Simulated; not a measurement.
# Charge state +1 of Nb_C in C (Fd-3m)

Wanted: the geometry of Nb_C at charge +1 in C (Fd-3m), and the states that it brings. We take a cell of 128 host atoms with 1 C taken out and 1 Nb put in.

Main program and level: unnamed code; plane-wave PAW DFT, PBEsol; relaxation and single points of a defect supercell at fixed charge in a uniform background.

## Step 1: The starting structure

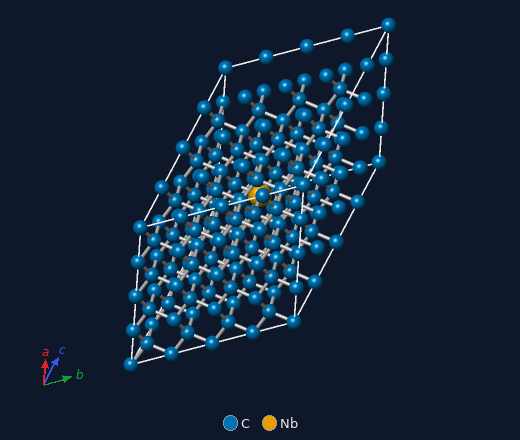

The starting structure, seen from a free direction (carbon blue, niobium orange). Bonds to atoms that aren't drawn are left out. Some periodic images of atoms are drawn too.

The cell holds 128 atoms: 127 C and 1 Nb. Its edges and angles: a = 10.052 Å, b = 10.052 Å, c = 10.052 Å, α = 60.0°, β = 60.0°, γ = 60.0°. It derives from C (space group Fd-3m). Nearest the centre at fractional (0.500, 0.500, 0.500): Nb85 at 0.00 Å, C86 at 1.54 Å, C54 at 1.54 Å, C78 at 1.54 Å, C84 at 1.54 Å, C53 at 2.51 Å, C55 at 2.51 Å, C83 at 2.51 Å. The cell carries charge +1.

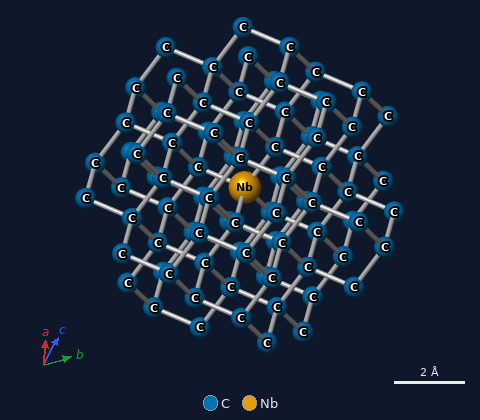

The atoms within 5 Å of the centre.

Known beforehand: the electronic dielectric constant, 5.87, and the static one, 5.87, from a response run on this crystal (DFPT, PBEsol) at that run's own cell.

The cell's shortest repeat is 10.1 Å.

## Step 2: Relaxation, PBEsol

Random displacements of about 0.05 Å break the site symmetry at the start, so that the relaxation can reach a distorted minimum if there is one. Forces are taken at one point at (¼, ¼, ¼). The cell holds 1 electron fewer than the neutral one, with a uniform background that keeps it neutral on the whole.

Input file qp1.relax/input.yaml:

```yaml
crystal:
  lattice:
    - [0.0, 7.10752372, 7.10752372]
    - [7.10752372, 0.0, 7.10752372]
    - [7.10752372, 7.10752372, 0.0]
  atoms:
    - { symbol: C, position: [0.0, 0.0, 0.0] }
    - { symbol: C, position: [0.0625, 0.0625, 0.0625] }
[... 19 atom lines left out ...]
    - { symbol: C, position: [0.0625, 0.5625, 0.5625] }
[... 1 atom line left out ...]
    - { symbol: C, position: [0.0625, 0.5625, 0.8125] }
[... 21 atom lines left out ...]
    - { symbol: C, position: [0.3125, 0.3125, 0.5625] }
    - { symbol: C, position: [0.25, 0.25, 0.75] }
    - { symbol: C, position: [0.3125, 0.3125, 0.8125] }
[... 3 atom lines left out ...]
    - { symbol: C, position: [0.3125, 0.5625, 0.3125] }
    - { symbol: C, position: [0.25, 0.5, 0.5] }
    - { symbol: C, position: [0.3125, 0.5625, 0.5625] }
    - { symbol: C, position: [0.25, 0.5, 0.75] }
    - { symbol: C, position: [0.3125, 0.5625, 0.8125] }
[... 2 atom lines left out ...]
    - { symbol: C, position: [0.25, 0.75, 0.25] }
    - { symbol: C, position: [0.3125, 0.8125, 0.3125] }
    - { symbol: C, position: [0.25, 0.75, 0.5] }
    - { symbol: C, position: [0.3125, 0.8125, 0.5625] }
    - { symbol: C, position: [0.25, 0.75, 0.75] }
[... 6 atom lines left out ...]
    - { symbol: C, position: [0.5625, 0.0625, 0.5625] }
[... 1 atom line left out ...]
    - { symbol: C, position: [0.5625, 0.0625, 0.8125] }
[... 3 atom lines left out ...]
    - { symbol: C, position: [0.5625, 0.3125, 0.3125] }
    - { symbol: C, position: [0.5, 0.25, 0.5] }
    - { symbol: C, position: [0.5625, 0.3125, 0.5625] }
    - { symbol: C, position: [0.5, 0.25, 0.75] }
    - { symbol: C, position: [0.5625, 0.3125, 0.8125] }
[... 1 atom line left out ...]
    - { symbol: C, position: [0.5625, 0.5625, 0.0625] }
    - { symbol: C, position: [0.5, 0.5, 0.25] }
    - { symbol: C, position: [0.5625, 0.5625, 0.3125] }
    - { symbol: Nb, position: [0.5, 0.5, 0.5] }
    - { symbol: C, position: [0.5625, 0.5625, 0.5625] }
    - { symbol: C, position: [0.5, 0.5, 0.75] }
    - { symbol: C, position: [0.5625, 0.5625, 0.8125] }
[... 1 atom line left out ...]
    - { symbol: C, position: [0.5625, 0.8125, 0.0625] }
    - { symbol: C, position: [0.5, 0.75, 0.25] }
    - { symbol: C, position: [0.5625, 0.8125, 0.3125] }
    - { symbol: C, position: [0.5, 0.75, 0.5] }
    - { symbol: C, position: [0.5625, 0.8125, 0.5625] }
[... 7 atom lines left out ...]
    - { symbol: C, position: [0.8125, 0.0625, 0.5625] }
[... 4 atom lines left out ...]
    - { symbol: C, position: [0.75, 0.25, 0.25] }
    - { symbol: C, position: [0.8125, 0.3125, 0.3125] }
    - { symbol: C, position: [0.75, 0.25, 0.5] }
    - { symbol: C, position: [0.8125, 0.3125, 0.5625] }
    - { symbol: C, position: [0.75, 0.25, 0.75] }
[... 2 atom lines left out ...]
    - { symbol: C, position: [0.8125, 0.5625, 0.0625] }
    - { symbol: C, position: [0.75, 0.5, 0.25] }
    - { symbol: C, position: [0.8125, 0.5625, 0.3125] }
    - { symbol: C, position: [0.75, 0.5, 0.5] }
[... 5 atom lines left out ...]
    - { symbol: C, position: [0.75, 0.75, 0.25] }
[... 4 atom lines left out ...]
    - { symbol: C, position: [0.8125, 0.8125, 0.8125] }
  host:
    repeats: [4, 4, 4]
    atoms:
      - { symbol: C, position: [0.0, 0.0, 0.0] }
      - { symbol: C, position: [0.25, 0.25, 0.25] }
total_charge: 1
basis:
  ecutwfc: 420
  xc_grid: 2
hamiltonian:
  xc: pbesol
  pseudopotentials: { kind: paw, paw: { folder: soft_1 }, xc_functional: pbe }
kpoints:
  mp_grid: { grid: [1, 1, 1], shift: [0.25, 0.25, 0.25] }
scf:
  occupations: { method: fixed }
  max_iter: 60
output:
  forces: true
  charged_corrections:
    epsilon: 5.87
    static_epsilon: 5.87
    defect_position: [0.5, 0.5, 0.5]
relax:
  f_tol: 0.02
  max_steps: 80
  random_displacement: { amplitude: 0.05, seed: 8263 }
checkpoint:
  write: "../qp1.relax.run"
  compress: false
  write_wavefunctions: true
  write_every: 100000
```

Run with:

```bash
$ dft run input.yaml --threads 4 --pin off --max-ram 15073MiB --backend cpu --events-out ev --progress --plain --runs-dir out
```

Numbers of over 12 decimals in the logs are rounded to 6 here.

Output:

```text
[... repeated set-up lines and file paths are left out, and long positions are rounded to six places ...]
Engine: dft, x86_64-unknown-linux-gnu
Pseudopotentials: kind: paw
Pseudopotential: C, paw, valence charge 4, recommended cutoff 420 eV (normal), soft_1/C.paw
Pseudopotential: Nb, paw, valence charge 13, recommended cutoff 420 eV (normal), soft_1/Nb.paw
Functional definition: PBEsol
  exchange = pbesol_x
  correlation = pbesol_c
Crystal: 128 atoms, lattice volume = 718.100 Å³
Basis set: ecut = 420 eV, 14163 PW (Γ), exchange–correlation on 144×144×144 points (8 copies of the dense FFT grid, shifted against one another)
Bands: 388, of which v1, the nominal top of the filled ones, is band 260 counted from 1 (259 counted from 0)
Symmetry: 1 space group operations
k-points: 1
Non-local potential: C, projectors of the file, l = 0: 2, l = 1: 2, l = 2: 1
Non-local potential: Nb, projectors of the file, l = 0: 3, l = 1: 2, l = 2: 2, l = 3: 1
PAW form: soft (Blöchl's): semilocal exchange-correlation on the pseudo side does not see the compensation charge
PAW frozen core: C, regenerated for the run's functional, and the local potential with it (the file was generated under x = pbe(κ = 0.804, μ = 0.219515), c = pbe(β = 0.066725))
PAW frozen core: Nb, regenerated for the run's functional, and the local potential with it (the file was generated under x = pbe(κ = 0.804, μ = 0.219515), c = pbe(β = 0.066725))
PAW one-centre angular grid: C, 110 points (default); XC on 64 Gauss nodes
PAW one-centre angular grid: Nb, 590 points (default); XC on 64 Gauss nodes
Initial density: superposition of atomic densities (chi_scale 0.1, normalization cell, long waves kept (reshape's long-wave potential 0.32 eV rms))
Initial wavefunctions: pseudopotential atomic-orbital guess
Functional: x = pbesol(κ = 0.804, μ = 0.123457), c = pbesol(β = 0.046)
SCF iter   1: F=—  HF=-35852.135692 eV  |F-HF|=—  |Δ(HF+E_count)|=         —  Δρ=1.52e-1  dr2=2.33e2  ethr=3.10e-3  ⟨swp⟩=4.0  Hψ=1309  notcnv=0  defer=126
preconditioner: auto → Resta (q_TF=auto, 2.585 Å⁻¹)  ε∞=4.4  [insulator: Δε(μ)=0.518 eV  Ē_g=17.017 eV  n_scr=180 (ndim 8)  ℏωp=31.4 eV  f_vac=0.000  ε∞_Penn≈4.4]
SCF iter   2: F=—  HF=-35810.950546 eV  |F-HF|=—  |Δ(HF+E_count)|=    4.12e1  Δρ=8.26e-2  dr2=3.96e1  ethr=3.10e-3  ⟨swp⟩=4.0  Hψ=670  notcnv=0  defer=126
SCF iter   3: F=—  HF=-35799.257921 eV  |F-HF|=—  |Δ(HF+E_count)|=    1.17e1  Δρ=3.81e-2  dr2=7.70e0  ethr=3.10e-3  ⟨swp⟩=3.0  Hψ=659  notcnv=0  defer=126
SCF iter   4: F=—  HF=-35796.679997 eV  |F-HF|=—  |Δ(HF+E_count)|=    2.58e0  Δρ=5.03e-3  dr2=3.21e-1  ethr=1.48e-3  ⟨swp⟩=3.0  Hψ=654  notcnv=0  defer=126
SCF iter   5: F=—  HF=-35796.662497 eV  |F-HF|=—  |Δ(HF+E_count)|=   1.75e-2  Δρ=1.57e-3  dr2=2.73e-2  ethr=6.17e-5  ⟨swp⟩=3.0  Hψ=527  notcnv=0  defer=126
SCF iter   6: F=—  HF=-35796.661214 eV  |F-HF|=—  |Δ(HF+E_count)|=   1.28e-3  Δρ=4.36e-4  dr2=1.27e-3  ethr=5.24e-6  ⟨swp⟩=2.0  Hψ=658  notcnv=0  defer=126
SCF iter   7: F=—  HF=-35796.660348 eV  |F-HF|=—  |Δ(HF+E_count)|=   8.66e-4  Δρ=9.78e-5  dr2=8.96e-5  ethr=2.45e-7  ⟨swp⟩=2.0  Hψ=513  notcnv=0  defer=126
SCF iter   8: F=-35796.660329 eV  HF=-35796.660333 eV  |F-HF|=4.85e-6  |Δ(HF+E_count)|=   1.45e-5  Δρ=2.14e-5  dr2=6.15e-6  ethr=1.92e-9  ⟨swp⟩=4.0  Hψ=1040  notcnv=0
SCF 1 converged in 8 iterations: F = -35796.660329 eV  dr2 = 6.15e-6
  greatest PAW one-centre occupation: 0.998 electrons in one spin orbital (limit 2), on the Nb atom at site 84 (counted from 0), in its partial waves of l = 0
relax step   1: F+E_penalty+E_count = -35796.66032863 eV  Δ(F+E_penalty+E_count) = +0.000e0 eV  max|allowed force component| = 2.037e1 eV/Å  Δτ_max = 0.0000 Å  (8 SCF iters, dr2 threshold 1.00e-5 eV, accepted)
[... the SCF cycles and remarks between the steps are left out from here to the last step ...]
relax step   2: F+E_penalty+E_count = -35816.14724700 eV  Δ(F+E_penalty+E_count) = -1.949e1 eV  max|allowed force component| = 7.406e0 eV/Å  Δτ_max = 0.1969 Å  (6 SCF iters, dr2 threshold 1.00e-4 eV, accepted)
relax step   3: F+E_penalty+E_count = -35820.39618576 eV  Δ(F+E_penalty+E_count) = -4.249e0 eV  max|allowed force component| = 3.062e0 eV/Å  Δτ_max = 0.2000 Å  (5 SCF iters, dr2 threshold 1.00e-4 eV, accepted)
relax step   4: F+E_penalty+E_count = -35821.28105139 eV  Δ(F+E_penalty+E_count) = -8.849e-1 eV  max|allowed force component| = 1.572e0 eV/Å  Δτ_max = 0.2000 Å  (5 SCF iters, dr2 threshold 1.00e-4 eV, accepted)
relax step   5: F+E_penalty+E_count = -35821.36063755 eV  Δ(F+E_penalty+E_count) = -7.959e-2 eV  max|allowed force component| = 2.223e0 eV/Å  Δτ_max = 0.2000 Å  (5 SCF iters, dr2 threshold 1.00e-4 eV, accepted)
relax step   6: F+E_penalty+E_count = -35821.50041691 eV  Δ(F+E_penalty+E_count) = -1.398e-1 eV  max|allowed force component| = 9.985e-2 eV/Å  Δτ_max = 0.0739 Å  (4 SCF iters, dr2 threshold 1.00e-4 eV, accepted)
relax step   7: F+E_penalty+E_count = -35821.50274670 eV  Δ(F+E_penalty+E_count) = -2.330e-3 eV  max|allowed force component| = 2.219e-2 eV/Å  Δτ_max = 0.0036 Å  (5 SCF iters, dr2 threshold 6.23e-7 eV, accepted)
SCF iter   1: F=—  HF=-35821.503585 eV  |F-HF|=—  |Δ(HF+E_count)|=         —  Δρ=9.80e-5  dr2=5.88e-5  ethr=9.85e-8  ⟨swp⟩=4.0  Hψ=721  notcnv=0  defer=126
SCF iter   2: F=—  HF=-35821.502856 eV  |F-HF|=—  |Δ(HF+E_count)|=   7.29e-4  Δρ=4.46e-5  dr2=8.28e-6  ethr=1.13e-8  ⟨swp⟩=2.0  Hψ=445  notcnv=0  defer=120
SCF iter   3: F=—  HF=-35821.502854 eV  |F-HF|=—  |Δ(HF+E_count)|=   2.68e-6  Δρ=1.01e-5  dr2=4.83e-7  ethr=1.59e-9  ⟨swp⟩=2.0  Hψ=525  notcnv=0  defer=120
SCF iter   4: F=-35821.502853 eV  HF=-35821.502853 eV  |F-HF|=2.08e-8  |Δ(HF+E_count)|=   1.18e-7  Δρ=2.28e-6  dr2=3.87e-8  ethr=1.92e-11  ⟨swp⟩=4.0  Hψ=964  notcnv=0
SCF 8 converged in 4 iterations: F = -35821.502853 eV  dr2 = 3.87e-8
relax step   8: F+E_penalty+E_count = -35821.50285346 eV  Δ(F+E_penalty+E_count) = -1.068e-4 eV  max|allowed force component| = 5.080e-3 eV/Å  Δτ_max = 0.0007 Å  (4 SCF iters, accepted)
NSCF: frozen V_eff on 1 k-points
the band table was solved once a step of the walk had ended and its energy, with any forces and stress, was formed, with the checks that follow a solve (1806 applications of the Hamiltonian). They found nothing against the state; [...]
SCF converged after 4 iterations
Free energy (F): -35821.502853 eV
Harris-Foulkes:  -35821.502853 eV  (|F-HF|=2.08e-8)
Internal energy: -35821.502853 eV  (E = F + TS)
E sigma→0 (E₀):  -35821.502853 eV
Fermi energy:    13.720317 eV
--- Per-component energies (eV) ---
  E_band       = 2309.432545
  E_kinetic    = 11858.071671
  E_local      = -7676.396152  (includes V_loc(G=0)·N_el)
  E_nonlocal   = 3020.202754
  E_hartree    = 1951.218666
  E_xc         = -6198.187885
  E_vxc        = -7675.624528  (∫ρ·V_xc dr)
  E_paw        = -15234.839434  (= ΣΔE_a)
  E_vpaw       = -1119.258412  (= ΣTr[D̂ρ^β])
  E_aug_tail   = 0.002641  (compensation charges beyond the density's cutoff)
  E_ewald      = -23544.443586
  E_core_change = 2.868471  (= ΣΔE_core)
  E_smearing   = -0.000000  (= −TS)
  E_closure    = -0.000000  (closes the sum)
  E_deformation_potential = 22.292421  (in the stress; not in F)
  Σ components = -35821.502853   (vs F -35821.502853, Δ=0.00e0)
--- Forces (eV/Å), atoms counted from 1 ---
  atom   1  C      0.00004150     0.00019696    -0.00004497
  atom   2  C     -0.00025231    -0.00042860     0.00031014
  [... 50 atoms left out ...]
  atom  53  C      0.00137896     0.00181321     0.00107222
  atom  54  C     -0.00508026    -0.00404618    -0.00203904
  atom  55  C      0.00005500     0.00435229    -0.00002811
  [... 5 atoms left out ...]
  atom  61  C      0.00199090    -0.00019185     0.00227101
  [... 16 atoms left out ...]
  atom  78  C     -0.00347001    -0.00483087    -0.00250448
  atom  79  C      0.00326054     0.00094142    -0.00032023
  [... 4 atoms left out ...]
  atom  84  C     -0.00076825    -0.00204000    -0.00189374
  atom  85  Nb    -0.00114427    -0.00103785    -0.00176156
  atom  86  C     -0.00004894     0.00126063     0.00178215
  atom  87  C     -0.00123829    -0.00102159     0.00199598
  [... 41 atoms left out ...]
  max |Σ_I F_I| component: 2.34e-5 eV/Å
--- Charged-cell corrections in eV (Makov–Payne, q = +1.000 e, ε = 5.870) ---
  F (periodic)     = -35821.502853  (uncorrected; the corrections below are reported, never added to it)
  E_corr1          = +0.395605  (monopole, q²α_M/2εL)
  F Makov-Payne    = -35821.107249  (F + E_corr1; no measured alignment; for a localised charge, not one spread in a band: unchecked)
  no potential alignment in this run, which stands beside a crystal: run the host's input off dft write-host-input, and read the two finished runs by dft place-levels (neither reads a slab, a wire or a sheet, whose cell leaves a vacuum)
--- Band table (eV) ---
  k-point 0: bands = ["-40.1111", "-16.9773", "-16.9773", "-16.7878", [... 380 left out ...] "24.7028", "24.7685", "24.7685", "24.8376"]
--- Relaxed structure (8 steps of the walk, 8 accepted, 0 SCFs on fresh bases) ---
  F+E_penalty+E_count = -35821.50285346 eV   max|allowed force component| = 5.080e-3 eV/Å
  atoms:
    - { symbol: C, position: [-7.58211433351163e-5, 0.000557, 0.000474] }
    - { symbol: C, position: [0.062437, 0.063068, 0.062989] }
    [... 50 atoms left out ...]
    - { symbol: C, position: [0.239932, 0.503551, 0.503468] }
    - { symbol: C, position: [0.266933, 0.584153, 0.584073] }
    - { symbol: C, position: [0.240786, 0.502062, 0.759132] }
    [... 5 atoms left out ...]
    - { symbol: C, position: [0.240797, 0.759213, 0.501971] }
    [... 16 atoms left out ...]
    - { symbol: C, position: [0.583523, 0.267563, 0.584070] }
    - { symbol: C, position: [0.501425, 0.241425, 0.759129] }
    [... 4 atoms left out ...]
    - { symbol: C, position: [0.583521, 0.584147, 0.267475] }
    - { symbol: Nb, position: [0.478944, 0.479574, 0.479492] }
    - { symbol: C, position: [0.564535, 0.565175, 0.565093] }
    - { symbol: C, position: [0.499166, 0.499802, 0.750439] }
    [... 41 atoms left out ...]
```

It took 76 s on 4 threads of Intel Xeon 6975P-C (Granite Rapids), shared host; peak memory 2 GiB.

Step by step:

| step | energy less that of the first step (eV) | largest force component (eV/Å) |
| --- | --- | --- |
| 1 | 0.0000 | 20.3708 |
| 2 | -19.4869 | 7.4065 |
| 3 | -23.7359 | 3.0622 |
| 4 | -24.6207 | 1.5722 |
| 5 | -24.7003 | 2.2227 |
| 6 | -24.8401 | 0.0998 |
| 7 | -24.8424 | 0.0222 |
| 8 | -24.8425 | 0.0051 |

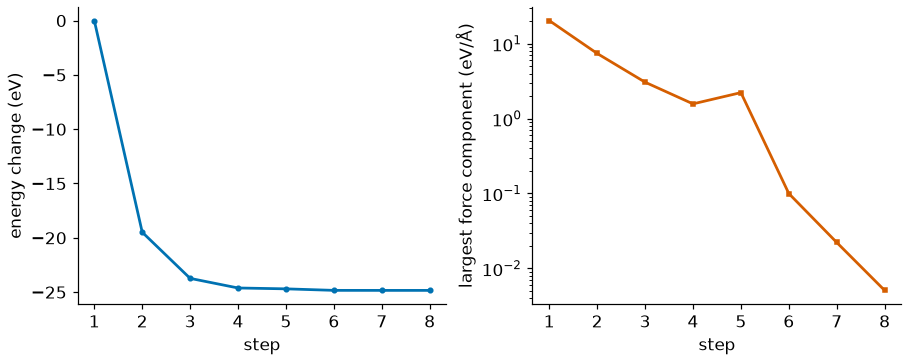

Energy and largest force along the relaxation.

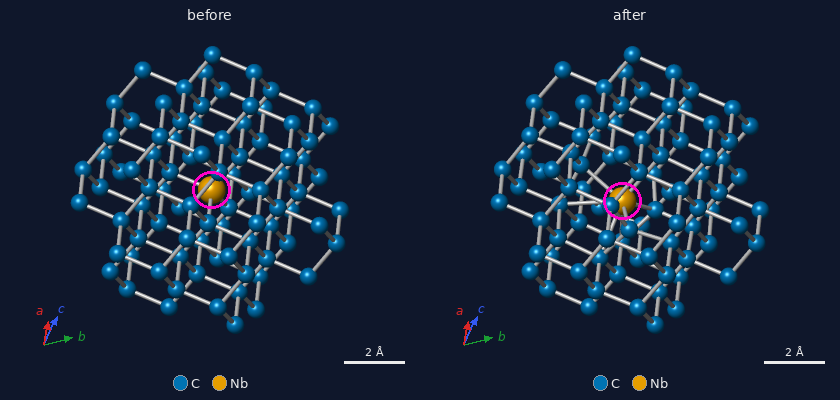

Before and after: the atoms that start within 5 Å of the centre. Nb85, which moves most, is ringed if it is among them.

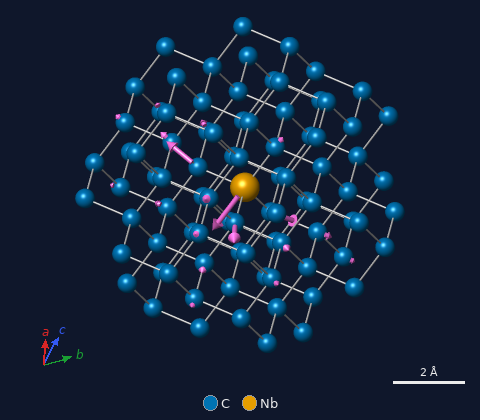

Displacements in the relaxation from the typed sites near the centre, exaggerated, the mean shift taken out; the longest in the cell stands for 0.51 Å.

The atoms that moved most (Å, from the sites as typed, ahead of the random displacement, the mean shift of all atoms taken out):

| atom | dx | dy | dz | length |
| --- | --- | --- | --- | --- |
| Nb85 | -0.295 | -0.295 | -0.295 | 0.511 |
| C84 | -0.170 | -0.170 | 0.303 | 0.387 |
| C78 | -0.170 | 0.303 | -0.170 | 0.387 |
| C54 | 0.303 | -0.170 | -0.170 | 0.387 |
| C115 | -0.051 | 0.000 | 0.076 | 0.091 |
| C55 | 0.076 | 0.000 | -0.051 | 0.091 |
| C91 | 0.000 | -0.051 | 0.076 | 0.091 |
| C109 | -0.051 | 0.076 | 0.000 | 0.091 |

The largest force component ends at 0.0051 eV/Å, within the tolerance of 0.02 eV/Å. The energy fell by 24.84 eV, counted from the randomly displaced start.

Neighbours of Nb85 at the end:

| atom | distance (Å) |
| --- | --- |
| C78 | 1.837 |
| C54 | 1.837 |
| C84 | 1.837 |
| C86 | 2.108 |
| C53 | 2.188 |
| C83 | 2.188 |
| C77 | 2.188 |
| C52 | 2.523 |
| C76 | 2.523 |
| C46 | 2.524 |

[end of part 1 of 2]

[Logs are printed without paths, hosts, clocks, repeated set-up lines and the standing remarks that a program may print on its own settings, such as how far it seeks lower states.]

[Hosts, paths, dates, database ids (printed as entryN), source tags and the programs' standing remarks are cut or masked in the printed files.]

[A defect's name tells the site on which it was built; relaxed atoms can leave that site.]

[For some hosts the program warned that the k-mesh of the response run may be too coarse for force constants and the static dielectric constant; such warnings are not shown here.]
